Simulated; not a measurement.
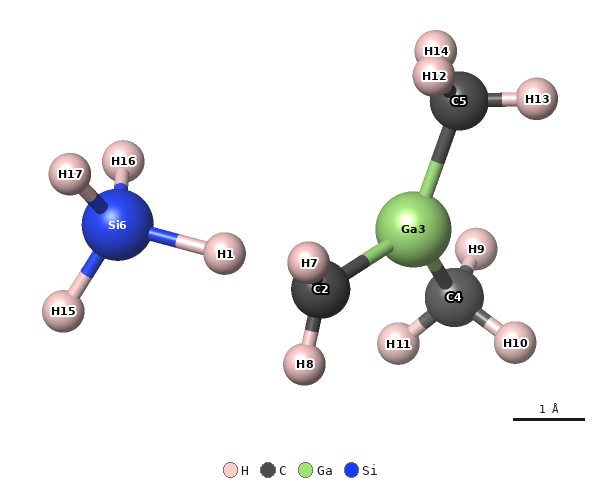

Fig. 1: The structure as given in the input (ball-and-stick view, seen at a tilt; atoms are numbered from 1 in the order of the input). Sticks mark near contacts. Bond lengths as drawn: C–Ga 1.95 to 1.97 Å, C–H 1.09 Å and H–Si 1.49 to 1.62 Å.

Single-point calculation of C$_{3}$H$_{12}$GaSi

The run: single-point calculation of C$_{3}$H$_{12}$GaSi, multiplicity 2. Method and program: UKS PBE0-D4/def2-TZVPP.

The geometry is a transition state. The reaction was set up to form H1–Si6 and to break H1–C2 (atoms counted from 1 in the order of the input); sticks are drawn by distance alone. The geometry comes from this level: PBE0-D4/def2-TZVP.

Input file:
```yaml
crystal:
  periodic: [false, false, false]
  atoms:
    - {symbol: H, position_ang: [-1.557884, -0.191116, 0.633255]}
    - {symbol: C, position_ang: [-0.688061, 1.097935, 0.768183]}
    - {symbol: Ga, position_ang: [0.943980, 0.615818, -0.183958]}
    - {symbol: C, position_ang: [2.413888, -0.232230, 0.821425]}
    - {symbol: C, position_ang: [1.051784, 0.911262, -2.130431]}
    - {symbol: Si, position_ang: [-2.618213, -1.421041, 0.606685]}
    - {symbol: H, position_ang: [-1.420349, 1.769677, 0.320754]}
    - {symbol: H, position_ang: [-0.714367, 1.132618, 1.857098]}
    - {symbol: H, position_ang: [3.024206, -0.877818, 0.186921]}
    - {symbol: H, position_ang: [3.072207, 0.539879, 1.232358]}
    - {symbol: H, position_ang: [2.037993, -0.817860, 1.663193]}
    - {symbol: H, position_ang: [0.188277, 1.453393, -2.518686]}
    - {symbol: H, position_ang: [1.956252, 1.469105, -2.387838]}
    - {symbol: H, position_ang: [1.115080, -0.049709, -2.650279]}
    - {symbol: H, position_ang: [-2.929997, -1.847917, 1.996398]}
    - {symbol: H, position_ang: [-2.008514, -2.557979, -0.136081]}
    - {symbol: H, position_ang: [-3.866482, -0.994017, -0.078998]}
basis:
  gaussian: {orbitals: def2-TZVPP}
magnetization: {spin_polarized: true, initial_magnetization: 1}
hamiltonian: {xc: pbe0, dispersion: d4}
output: {orbitals: {seedname: orbitals}}
```

Launch command:
```bash
dft run in.yaml --threads 4 --pin off --events-out ev --progress --plain --max-ram 66560MiB --backend cuda --devices 0, --max-vram 37GiB
```

The program's output:
```
Functional definition: PBE0
  name "PBE0"
  cite "Adamo & Barone, J. Chem. Phys. 110, 6158 (1999) doi:10.1063/1.478522"
  cite "Perdew, Burke & Ernzerhof, Phys. Rev. Lett. 77, 3865 (1996) doi:10.1103/PhysRevLett.77.3865"
  parent pbe
  parameter a = 0.25
  parameter kappa = 0.804
  parameter beta = 0.06672455060314922
  exchange = (1 - a)*pbe_x(kappa = kappa, mu = beta*pi^2/3) + a*exact_x
  correlation = pbe_c(beta = beta)
1952 factors; their error is unknown
mean field evaluation 1: about -63531.7290 eV, gradient 5.9e1 eV
mean field evaluation 2: about -63525.2941 eV, gradient 6.7e1 eV
mean field evaluation 4: about -63547.0237 eV, gradient 3.6e0 eV
mean field evaluation 8: about -63547.0720 eV, gradient 1.4e-1 eV
mean field evaluation 16: about -63547.2633 eV, gradient 4.2e-4 eV
mean field -63547.26330606 eV, -2335.3188526156 hartree, gradient 1.9e-5 eV, S^2 0.757791; 0 other end points of the search recorded, 0 dependent functions left out
reference -63547.26335143 eV, -2335.3188542830 hartree; 38, 37 occupied and 313, 314 virtual orbitals, 1952 factors
Total energy: -63547.55625376 eV, -2335.3296182450 hartree
```

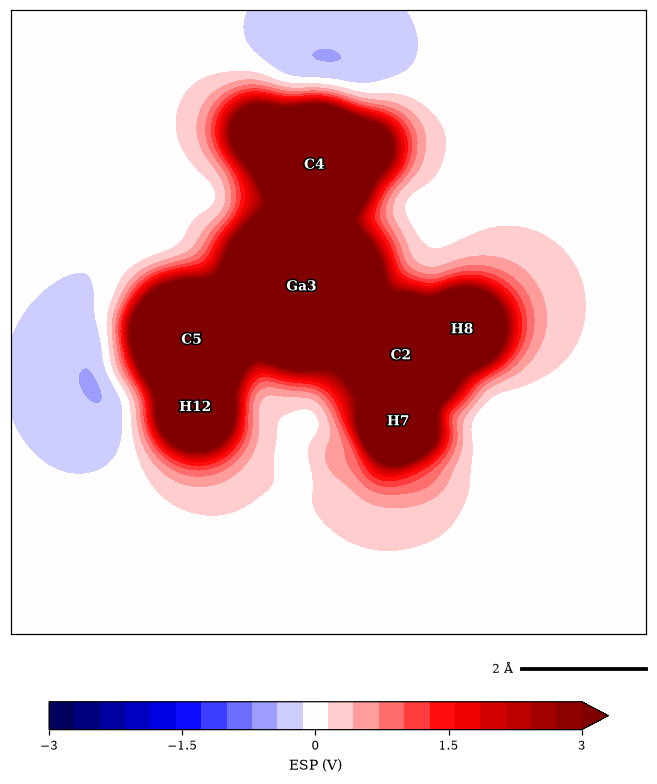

Fig. 2: Molecular electrostatic potential on the plane of atoms C4, Ga3 and C5. Atoms in the plane: C, Ga and H.

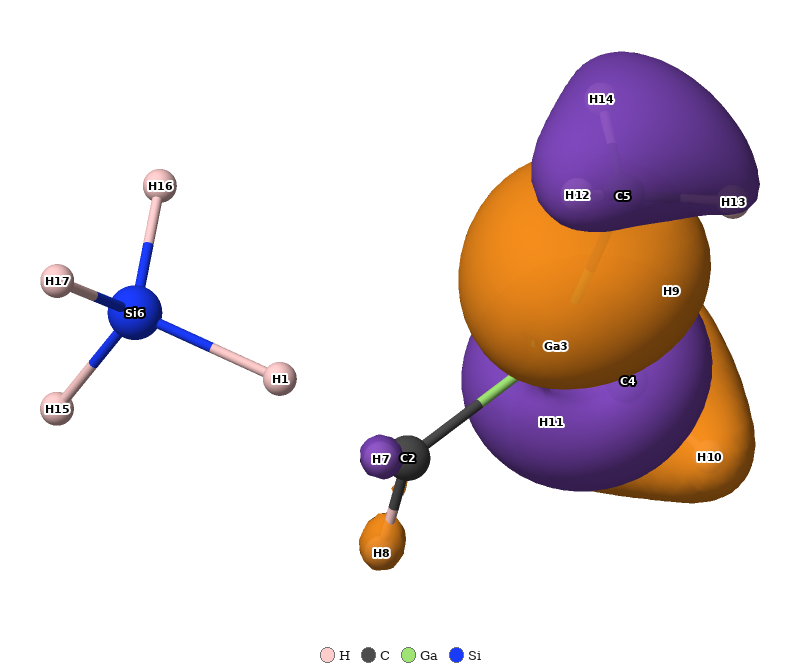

Fig. 3: One frontier orbital at ±0.1 Å⁻³ᐟ² (orange and purple are the two phases), seen at an oblique angle. The HOMO−1 (α), at −7.53 eV. It lies mainly on C4 (30 %), C5 (30 %) and Ga3 (20 %).

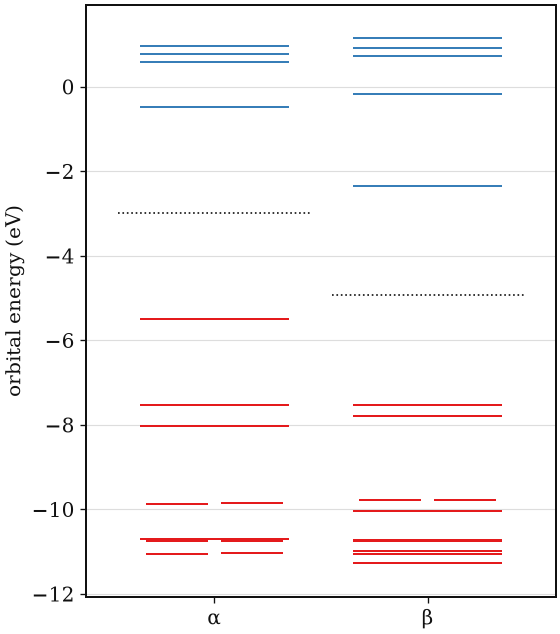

Fig. 4: Orbital energies near the frontier for α and β spins; the dotted line parts filled from empty levels, and levels within 0.02 eV of each other stand side by side. α: highest filled −5.50 eV, lowest empty −0.48 eV, 5.02 eV apart; β: highest filled −7.53 eV, lowest empty −2.34 eV, 5.19 eV apart.

Summary:

```json
{"quantity": "outcome", "value": "converged"}
{"quantity": "total energy", "value": "−63547.5563 eV"}
{"quantity": "mean-field energy", "value": "−63547.2634 eV"}
{"quantity": "dispersion energy", "value": "−0.2929 eV"}
{"quantity": "⟨S²⟩", "value": "0.758"}
{"quantity": "SCF solution under orbital rotations", "value": "stable"}
{"quantity": "HOMO (either spin)", "value": "−5.50 eV"}
{"quantity": "LUMO (either spin)", "value": "−2.34 eV"}
{"quantity": "hardware", "value": "4 CPU threads and a GPU, shared host"}
{"quantity": "wall time", "value": "8.5 s (CPU time 9.3 s)"}
{"quantity": "peak memory", "value": "0.94 GiB"}
```

Hardware used: one NVIDIA H100 GPU, with 4 threads of AMD EPYC 7R13. The machine and GPU were shared with other jobs. The program was a development build.
